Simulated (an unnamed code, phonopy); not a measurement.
# KI (Fm-3m): thermal expansion from first principles, part 2 of 4

How much does KI expand with temperature?

Experimental results on record:
- volume expansion coefficient 113.7 1e-6/K near room temperature (given in “Descriptors for thermal expansion in solids”, 2017, arXiv:1701.03966)

unnamed code; DFT r2SCAN, scalar-relativistic, plane waves, PAW (the session's first sound run).

So far. Step 2 (A first coarse run): The start is under 0.15 GPa at this level and looks like an insulator or semiconductor on this mesh. Step 4 (Relaxing to small residual forces and stress): The residual pressure is 0.0028 GPa, small enough for phonons.

## Step 5: The quasi-harmonic study, cutoff 580 eV, functional r2SCAN

Thermal expansion follows from how the free energy of the vibrations (and of the electrons in a metal) changes with strain, so the program makes strained cells, their phonons and a fit in one run.

Contents of input.yaml:

```yaml
crystal:
  lattice:
    - [0.0, 3.5459628246, 3.5459628246]
    - [3.5459628246, 0.0, 3.5459628246]
    - [3.5459628246, 3.5459628246, 0.0]
  atoms:
    - { symbol: K, position: [0.0, 0.0, 0.0] }
    - { symbol: I, position: [0.5, 0.5, 0.5] }
kpoints:
  mp_grid: { grid: [8, 8, 8] }
hamiltonian:
  xc: r2scan
scf:
  occupations: { method: fixed }
  lower_state_search: "off"
output:
  eigenvalues: true
phonons:
  method: dfpt
  qmesh: [2, 2, 2]
  temperatures: { t_max: 500.0, t_step: 25 }
  thermal_expansion: {}
```

Launch:

```
$ dft run input.yaml --threads 4 --pin off --max-ram 16384MiB --backend cpu --events-out ev --progress --plain --runs-dir out
```

Numbers of over 12 decimals in the logs are rounded to 6 here.

What it wrote:

```text
[...]
Crystal: 2 atoms, lattice volume = 89.173 Å³
Basis set: ecut = 580 eV, 2741 PW (Γ), exchange–correlation on 320×320×320 points (512 copies of the dense FFT grid, shifted against one another)
Bands: 17, of which v1, the nominal top of the filled ones, is band 13 counted from 1 (12 counted from 0)
Symmetry: 48 space group operations
[...]
k-points: 29 of 512
[...]
SCF iter   1: F=-9073.921595 eV  HF=-9073.913551 eV  |F-HF|=8.04e-3  |Δ(HF+E_count)|=         —  Δρ=2.56e-3  dr2=3.59e-3  dr2_τ=6.98e-4  ethr=1.77e-3  ⟨swp⟩=5.2  Hψ=2508  notcnv=0  defer=52
[...]
SCF iter   8: F=-9073.922607 eV  HF=-9073.922607 eV  |F-HF|=7.28e-12  |Δ(HF+E_count)|=  4.18e-11  Δρ=8.47e-8  dr2=7.79e-12  dr2_τ=9.91e-14  ethr=1.00e-12  ⟨swp⟩=9.2  Hψ=3206  notcnv=0
SCF 1 converged in 8 iterations: F = -9073.922607 eV  dr2 = 7.79e-12
[...]
relax step   1: F+E_penalty+E_count = -9073.92260740 eV  Δ(F+E_penalty+E_count) = +0.000e0 eV  max|allowed force component| = 3.399e-29 eV/Å  Δτ_max = 0.0000 Å  (8 SCF iters, accepted)
SCF converged after 8 iterations
Free energy (F): -9073.922607 eV
[...]
Internal energy: -9073.922607 eV  (E = F + TS)
E sigma→0 (E₀):  -9073.922607 eV
Fermi energy:    1.837887 eV
[...]
--- Stress (GPa, compression-positive) ---
        0.002720       0.000000      -0.000000
        0.000000       0.002720      -0.000000
        0.000000      -0.000000       0.002720
  P = ⅓ Tr σ = 0.0027 GPa (0.027 kbar)
--- Band table (eV; the first three rows and the last of 29) ---
  k-point 0: bands = [... 9 lower, -8.9512, 1.8379, 1.8379, 1.8379, 6.4204, 8.9046, 8.9046, 8.9046]
  k-point 1: bands = [... 9 lower, -8.9076, 1.5946, 1.7862, 1.7862, 6.7922, 8.8092, 9.0794, 9.0794]
  k-point 2: bands = [... 9 lower, -8.8058, 1.1042, 1.6671, 1.6671, 7.4749, 8.9527, 9.5386, 9.5386]
  k-point 28: bands = [... 9 lower, -8.7428, 1.1125, 1.1125, 1.2558, 8.8102, 8.8102, 9.1970, 10.7763]
── thermal expansion: 3 new cells, 3 in all ──
thermal expansion: relaxation of cell 2
thermal expansion: relaxation of cell 3
── thermal expansion: 2 new cells, 5 in all ──
thermal expansion: relaxation of cell 4
thermal expansion: phonons of cell 4
thermal expansion: relaxation of cell 5
thermal expansion: phonons of cell 5
── thermal expansion: 7 new cells, 12 in all ──
thermal expansion: relaxation of cell 6
thermal expansion: relaxation of cell 7
thermal expansion: relaxation of cell 8
thermal expansion: relaxation of cell 9
thermal expansion: relaxation of cell 10
thermal expansion: relaxation of cell 11
thermal expansion: relaxation of cell 12
thermal expansion: phonons of cell 6
thermal expansion: phonons of cell 7
thermal expansion: phonons of cell 8
thermal expansion: phonons of cell 9
--- Relaxed structure (1 steps of the walk, 1 accepted, 0 SCFs on fresh bases) ---
  F+E_penalty+E_count = -9073.92260740 eV   max|allowed force component| = 3.399e-29 eV/Å
  atoms:
    - { symbol: K, position: [0.0, 0.0, 0.0] }
    - { symbol: I, position: [0.5, 0.5, 0.5] }
--- Thermal expansion: 12 cells in 3 rounds, 0 GPa ---
  no lower state was looked for at cell 4: scf.lower_state_search: off
  without vibrations: a 5.01511, b 5.01511, c 5.01511 Å, V 89.1923 Å³, B 12.39 GPa
  at 0 K: a 5.02737, b 5.02737, c 5.02737 Å, V 89.8476 Å³, B 12.10 GPa
  zero-point expansion: a +0.244, b +0.244, c +0.244, V +0.735 %
      T/K        a/Å        b/Å        c/Å       V/Å³ | expansion of a, b, c, V (1e-6/K)   | that of V in the mean from 25 °C | C_P, C_V (J/mol K of the cell) | B_T, B_S (GPa)
     0.00    5.02737    5.02737    5.02737    89.8476 |    0.00    0.00    0.00    0.00 |  107.54 |     0.000     0.000 |    12.10    12.10
    50.00    5.03001    5.03001    5.03001    89.9894 |   25.17   25.17   25.17   75.50 |  123.05 |    34.245    34.061 |    11.93    12.00
   100.00    5.03815    5.03815    5.03815    90.4268 |   36.96   36.96   36.96  110.89 |  130.32 |    45.637    44.863 |    11.55    11.75
   150.00    5.04808    5.04808    5.04808    90.9626 |   41.35   41.35   41.35  124.05 |  135.35 |    48.988    47.580 |    11.14    11.47
   200.00    5.05891    5.05891    5.05891    91.5494 |   44.30   44.30   44.30  132.90 |  139.88 |    50.680    48.593 |    10.71    11.17
   250.00    5.07047    5.07047    5.07047    92.1784 |   46.98   46.98   46.98  140.95 |  144.41 |    51.902    49.071 |    10.27    10.86
   298.15    5.08227    5.08227    5.08227    92.8238 |   49.66   49.66   49.66  148.98 |       - |    52.957    49.324 |     9.82    10.54
   325.00    5.08916    5.08916    5.08916    93.2018 |   51.26   51.26   51.26  153.78 |  151.66 |    53.545    49.419 |     9.56    10.36
   375.00    5.10263    5.10263    5.10263    93.9438 |   54.55   54.55   54.55  163.66 |  157.01 |    54.697    49.544 |     9.07    10.01
   425.00    5.11705    5.11705    5.11705    94.7423 |   58.41   58.41   58.41  175.23 |  162.94 |    55.990    49.627 |     8.55     9.64
   475.00    5.13259    5.13259    5.13259    95.6084 |   63.07   63.07   63.07  189.21 |  169.62 |    57.508    49.684 |     7.99     9.25
   500.00    5.14087    5.14087    5.14087    96.0714 |   65.81   65.81   65.81  197.43 |  173.33 |    58.385    49.707 |     7.70     9.04
  the static fit leaves 0.000 meV an atom of the energies and, of the stresses, 0.000 GPa of each cell's largest along a strain (root mean squares over the cells), whose Pulay part it has at -0.006 GPa
  vibrations' free energy: its fit leaves 0.0000 meV an atom at the most
  the electrons' free energy at temperature is not in it: every band gap is over 0.52 eV
  free energies summed between the sampled wave vectors
  estimated error of the fitted expansion in any direction: up to 0.097e-6/K, at 500 K (an estimate, not a bound: it was exceeded on models of known expansion)
  by sums over the sampled wave vectors an expansion of the volume parts by up to 8.28e-6/K
  by a static energy of one degree less an expansion of the volume parts by up to 0.71e-6/K
  the FFT grids of the static calculations differ: 40 × 40 × 40, 45 × 45 × 45
  band gaps on the cells' k-points are 4.312 to 4.659 eV
```

The job ended after 40 min (4 threads of Arm Neoverse V1, shared host; peak memory 9.6 GiB; 2.6 h of CPU time).

Numbers from this step:

| Property | Result |
| --- | --- |
| pressure | 0.002720 GPa |
| volume expansion coefficient at 298 K | 149.0 1e-6/K |
| C_P at 298 K | 26.48 J/mol-atom/K |
| entropy at 298 K | 54.44 J/mol-atom/K |
| isothermal bulk modulus at 298 K | 9.821 GPa |
| Grüneisen parameter at 298 K | 1.658 |
| volume at 298 K | 46.41 Å³/atom |
| principal linear expansion coefficients at 298 K | 49.66, 49.66, 49.66 1e-6/K |

Strained cells of the study; zero-point energy where phonons were solved; the pressures are stresses at a fixed cutoff and can carry an offset from the finite basis. Expansion cells, by row:

| cell | \|a\| (Å) | \|b\| (Å) | \|c\| (Å) | V (Å³/atom) | E - E_lowest (meV/atom) | pressure, compression positive (GPa) | gap (eV) | zero-point energy (meV/atom) |
| --- | --- | --- | --- | --- | --- | --- | --- | --- |
| 1 | 5.015 | 5.015 | 5.015 | 44.59 | 0 | -0.003 | 4.582 | - |
| 2 | 5.055 | 5.055 | 5.055 | 45.67 | 0.945 | -0.283 | 4.523 | - |
| 3 | 4.975 | 4.975 | 4.975 | 43.53 | 1.027 | 0.311 | 4.644 | - |
| 4 | 5.016 | 5.016 | 5.016 | 44.61 | 0.001 | -0.009 | 4.581 | 14.08 |
| 5 | 5.041 | 5.041 | 5.041 | 45.28 | 0.395 | -0.188 | 4.544 | 13.71 |
| 6 | 5.077 | 5.077 | 5.077 | 46.27 | 2.27 | -0.423 | 4.491 | 13.17 |
| 7 | 5.108 | 5.108 | 5.108 | 47.13 | 4.989 | -0.603 | 4.447 | 12.73 |
| 8 | 5.14 | 5.14 | 5.14 | 48 | 8.69 | -0.765 | 4.405 | 12.29 |
| 9 | 5.171 | 5.171 | 5.171 | 48.89 | 13.32 | -0.913 | 4.364 | 11.85 |
| 10 | 4.966 | 4.966 | 4.966 | 43.29 | 1.561 | 0.389 | 4.659 | - |
| 11 | 4.991 | 4.991 | 4.991 | 43.95 | 0.378 | 0.183 | 4.62 | - |
| 12 | 5.213 | 5.213 | 5.213 | 50.07 | 20.66 | -1.083 | 4.312 | - |

Quasi-harmonic; a, b, c are the run's own cell vectors. Expansion, by row:

| T (K) | a (Å) | b (Å) | c (Å) | alpha (deg) | beta (deg) | gamma (deg) | cell volume (Å³/cell) | alpha_a (1e-6/K) | alpha_b (1e-6/K) | alpha_c (1e-6/K) | alpha_V (1e-6/K) | C_P (J/mol-atom/K) | C_V (J/mol-atom/K) | S (J/mol-atom/K) | B_T (GPa) | B_S (GPa) | Grueneisen | extrapolation | fit error (1e-6/K) |
| --- | --- | --- | --- | --- | --- | --- | --- | --- | --- | --- | --- | --- | --- | --- | --- | --- | --- | --- | --- |
| 0 | 5.027 | 5.027 | 5.027 | 60 | 60 | 60 | 89.85 | 0 | 0 | 0 | 0 | 0 | 0 | 0 | 12.1 | 12.1 | - | 0 | 0 |
| 25 | 5.028 | 5.028 | 5.028 | 60 | 60 | 60 | 89.87 | 9.7 | 9.7 | 9.7 | 29.11 | 8.526 | 8.519 | 4.321 | 12.07 | 12.08 | 1.116 | 0 | 0 |
| 50 | 5.03 | 5.03 | 5.03 | 60 | 60 | 60 | 89.99 | 25.17 | 25.17 | 25.17 | 75.5 | 17.12 | 17.03 | 13.22 | 11.93 | 12 | 1.434 | 0 | 0.01 |
| 75 | 5.034 | 5.034 | 5.034 | 60 | 60 | 60 | 90.19 | 32.93 | 32.93 | 32.93 | 98.79 | 20.98 | 20.75 | 21 | 11.75 | 11.88 | 1.519 | 0 | 0.01 |
| 100 | 5.038 | 5.038 | 5.038 | 60 | 60 | 60 | 90.43 | 36.96 | 36.96 | 36.96 | 110.9 | 22.82 | 22.43 | 27.32 | 11.55 | 11.75 | 1.555 | 0 | 0.02 |
| 125 | 5.043 | 5.043 | 5.043 | 60 | 60 | 60 | 90.69 | 39.49 | 39.49 | 39.49 | 118.5 | 23.84 | 23.3 | 32.53 | 11.35 | 11.61 | 1.576 | 0 | 0.02 |
| 150 | 5.048 | 5.048 | 5.048 | 60 | 60 | 60 | 90.96 | 41.35 | 41.35 | 41.35 | 124 | 24.49 | 23.79 | 36.93 | 11.14 | 11.47 | 1.591 | 0 | 0.03 |
| 175 | 5.053 | 5.053 | 5.053 | 60 | 60 | 60 | 91.25 | 42.9 | 42.9 | 42.9 | 128.7 | 24.97 | 24.09 | 40.75 | 10.93 | 11.32 | 1.604 | 0 | 0.03 |
| 200 | 5.059 | 5.059 | 5.059 | 60 | 60 | 60 | 91.55 | 44.3 | 44.3 | 44.3 | 132.9 | 25.34 | 24.3 | 44.11 | 10.71 | 11.17 | 1.615 | 0 | 0.04 |
| 225 | 5.065 | 5.065 | 5.065 | 60 | 60 | 60 | 91.86 | 45.65 | 45.65 | 45.65 | 136.9 | 25.66 | 24.44 | 47.11 | 10.49 | 11.02 | 1.626 | 0 | 0.04 |
| 250 | 5.07 | 5.07 | 5.07 | 60 | 60 | 60 | 92.18 | 46.98 | 46.98 | 46.98 | 140.9 | 25.95 | 24.54 | 49.83 | 10.27 | 10.86 | 1.637 | 0 | 0.05 |
| 275 | 5.077 | 5.077 | 5.077 | 60 | 60 | 60 | 92.51 | 48.35 | 48.35 | 48.35 | 145 | 26.23 | 24.61 | 52.31 | 10.04 | 10.7 | 1.648 | 0 | 0.05 |
| 298.1 | 5.082 | 5.082 | 5.082 | 60 | 60 | 60 | 92.82 | 49.66 | 49.66 | 49.66 | 149 | 26.48 | 24.66 | 54.44 | 9.82 | 10.54 | 1.658 | 0 | 0.06 |
| 300 | 5.083 | 5.083 | 5.083 | 60 | 60 | 60 | 92.85 | 49.77 | 49.77 | 49.77 | 149.3 | 26.5 | 24.67 | 54.61 | 9.8 | 10.53 | 1.659 | 0 | 0.06 |
| 325 | 5.089 | 5.089 | 5.089 | 60 | 60 | 60 | 93.2 | 51.26 | 51.26 | 51.26 | 153.8 | 26.77 | 24.71 | 56.74 | 9.56 | 10.36 | 1.671 | 0 | 0.06 |
| 350 | 5.096 | 5.096 | 5.096 | 60 | 60 | 60 | 93.57 | 52.85 | 52.85 | 52.85 | 158.5 | 27.05 | 24.74 | 58.73 | 9.32 | 10.19 | 1.682 | 0 | 0.07 |
| 375 | 5.103 | 5.103 | 5.103 | 60 | 60 | 60 | 93.94 | 54.55 | 54.55 | 54.55 | 163.7 | 27.35 | 24.77 | 60.61 | 9.07 | 10.01 | 1.695 | 0 | 0.07 |
| 400 | 5.11 | 5.11 | 5.11 | 60 | 60 | 60 | 94.34 | 56.4 | 56.4 | 56.4 | 169.2 | 27.66 | 24.8 | 62.39 | 8.81 | 9.83 | 1.708 | 0 | 0.07 |
| 425 | 5.117 | 5.117 | 5.117 | 60 | 60 | 60 | 94.74 | 58.41 | 58.41 | 58.41 | 175.2 | 28 | 24.81 | 64.07 | 8.55 | 9.64 | 1.722 | 0 | 0.07 |
| 450 | 5.125 | 5.125 | 5.125 | 60 | 60 | 60 | 95.17 | 60.62 | 60.62 | 60.62 | 181.9 | 28.36 | 24.83 | 65.68 | 8.27 | 9.45 | 1.736 | 0 | 0.07 |
| 475 | 5.133 | 5.133 | 5.133 | 60 | 60 | 60 | 95.61 | 63.07 | 63.07 | 63.07 | 189.2 | 28.75 | 24.84 | 67.23 | 7.99 | 9.25 | 1.752 | 0 | 0.07 |
| 500 | 5.141 | 5.141 | 5.141 | 60 | 60 | 60 | 96.07 | 65.81 | 65.81 | 65.81 | 197.4 | 29.19 | 24.85 | 68.71 | 7.7 | 9.04 | 1.768 | 0 | 0.1 |

Expansion coefficient against temperature; values in 1e-6/K:

| temperature (K) | volume | principal 1 |
| --- | --- | --- |
| 0 | 0 | 0 |
| 25 | 29.1 | 9.7 |
| 50 | 75.5 | 25.2 |
| 75 | 98.8 | 32.9 |
| 100 | 111 | 37.0 |
| 125 | 118 | 39.5 |
| 150 | 124 | 41.4 |
| 175 | 129 | 42.9 |
| 200 | 133 | 44.3 |
| 225 | 137 | 45.6 |
| 250 | 141 | 47.0 |
| 275 | 145 | 48.4 |
| 298 | 149 | 49.7 |
| 300 | 149 | 49.8 |
| 325 | 154 | 51.3 |
| 350 | 159 | 52.9 |
| 375 | 164 | 54.5 |
| 400 | 169 | 56.4 |
| 425 | 175 | 58.4 |
| 450 | 182 | 60.6 |
| 475 | 189 | 63.1 |
| 500 | 197 | 65.8 |

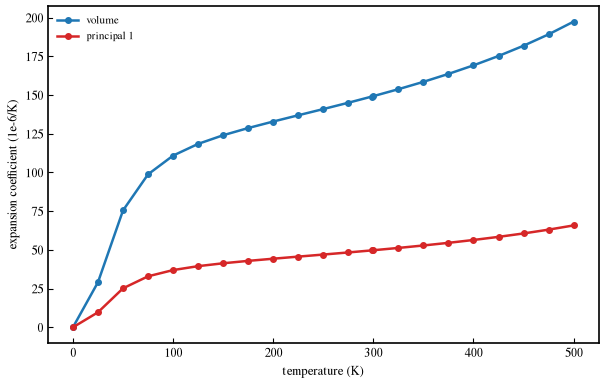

Expansion coefficient, plotted against temperature.

At 298 K the volume expansion is 149 × 10⁻⁶/K and B_T is 9.82 GPa. The program raised the cutoff to 580 eV by itself: with no cutoff typed, the study takes about 1.16 times the default for its relaxations and scales it with the volume for the phonons.

## Step 6: Free-energy fit

This step: DFT r2SCAN, scalar-relativistic, plane waves, PAW (phonopy 4.10.0).

This step gave:

| Quantity | Value |
| --- | --- |
| volume expansion coefficient at 300 K | 149.5 1e-6/K |
| isothermal bulk modulus at 300 K | 9.79 GPa |
| C_P at 300 K | 26.53 J/mol-atom/K |
| Grüneisen parameter at 300 K | 1.659 |

The energy (each curve on its own zero) by volume; values in meV/atom:

| volume (Å³/atom) | static | F at 0 K | F at 300 K | F at 500 K |
| --- | --- | --- | --- | --- |
| 44.61 | 0 | 1.11 | 5.87 | 9.69 |
| 45.28 | 0.39 | 1.13 | 4.4 | 7.02 |
| 46.27 | 2.27 | 2.47 | 3.51 | 4.32 |
| 47.13 | 4.99 | 4.74 | 3.81 | 3.04 |
| 48.00 | 8.69 | 8.01 | 5.01 | 2.61 |
| 48.89 | 13.3 | 12.2 | 7.06 | 2.96 |

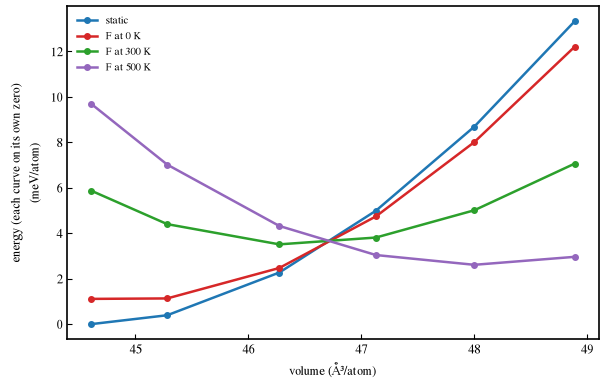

Energy (each curve on its own zero), plotted against volume.

Phonopy-qha, vinet fit of F(V) at each temperature. Qha vinet, by row:

| T (K) | fitted volume (Å³/atom) | alpha_V (1e-6/K) | B_T (GPa) | C_P (J/mol-atom/K) | Grueneisen |
| --- | --- | --- | --- | --- | --- |
| 75 | 45.09 | 97.04 | 11.75 | 21.07 | 1.492 |
| 100 | 45.21 | 110.2 | 11.55 | 22.94 | 1.545 |
| 125 | 45.34 | 118.1 | 11.35 | 23.94 | 1.571 |
| 150 | 45.48 | 123.8 | 11.14 | 24.58 | 1.589 |
| 175 | 45.63 | 128.6 | 10.93 | 25.03 | 1.602 |
| 200 | 45.77 | 132.8 | 10.71 | 25.39 | 1.614 |
| 225 | 45.93 | 136.9 | 10.49 | 25.7 | 1.625 |
| 250 | 46.09 | 141 | 10.26 | 25.99 | 1.637 |
| 275 | 46.25 | 145.2 | 10.03 | 26.26 | 1.648 |
| 300 | 46.42 | 149.5 | 9.79 | 26.53 | 1.659 |
| 325 | 46.6 | 154 | 9.55 | 26.8 | 1.671 |
| 350 | 46.78 | 158.9 | 9.31 | 27.08 | 1.683 |
| 375 | 46.97 | 164 | 9.06 | 27.37 | 1.696 |
| 400 | 47.17 | 169.6 | 8.8 | 27.68 | 1.71 |
| 425 | 47.37 | 175.6 | 8.54 | 28.02 | 1.724 |
| 450 | 47.58 | 182.1 | 8.27 | 28.38 | 1.738 |
| 475 | 47.81 | 189.2 | 8 | 28.77 | 1.754 |

Table of volume expansion coefficient by temperature; values in 1e-6/K:

| temperature (K) | phonopy-qha, Vinet | unnamed code's own study |
| --- | --- | --- |
| 75 | 97.0 | 98.8 |
| 100 | 110 | 111 |
| 125 | 118 | 118 |
| 150 | 124 | 124 |
| 175 | 129 | 129 |
| 200 | 133 | 133 |
| 225 | 137 | 137 |
| 250 | 141 | 141 |
| 275 | 145 | 145 |
| 300 | 149 | 149 |
| 325 | 154 | 154 |
| 350 | 159 | 159 |
| 375 | 164 | 164 |
| 400 | 170 | 169 |
| 425 | 176 | 175 |
| 450 | 182 | 182 |
| 475 | 189 | 189 |

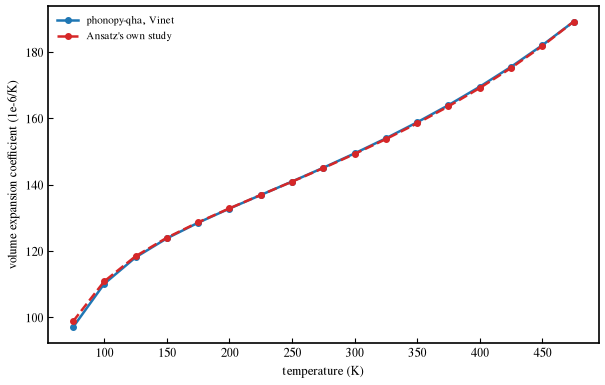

Volume expansion coefficient, plotted against temperature.

The fit gives a volume expansion of 149 × 10⁻⁶/K at 300 K, against 149 at 298 K from the study itself, whose static fit uses more cells.

(Part 2 of 4 ends here.)

[Logs are printed without paths, hosts, clocks, repeated set-up lines and the standing remarks that a program may print on its own settings, such as how far it seeks lower states.]

[Hosts, paths, dates, database ids (printed as entryN), source tags and the programs' standing remarks are cut or masked in the printed files.]

[A step with changed settings may run another functional than the one named; its input shows which.]
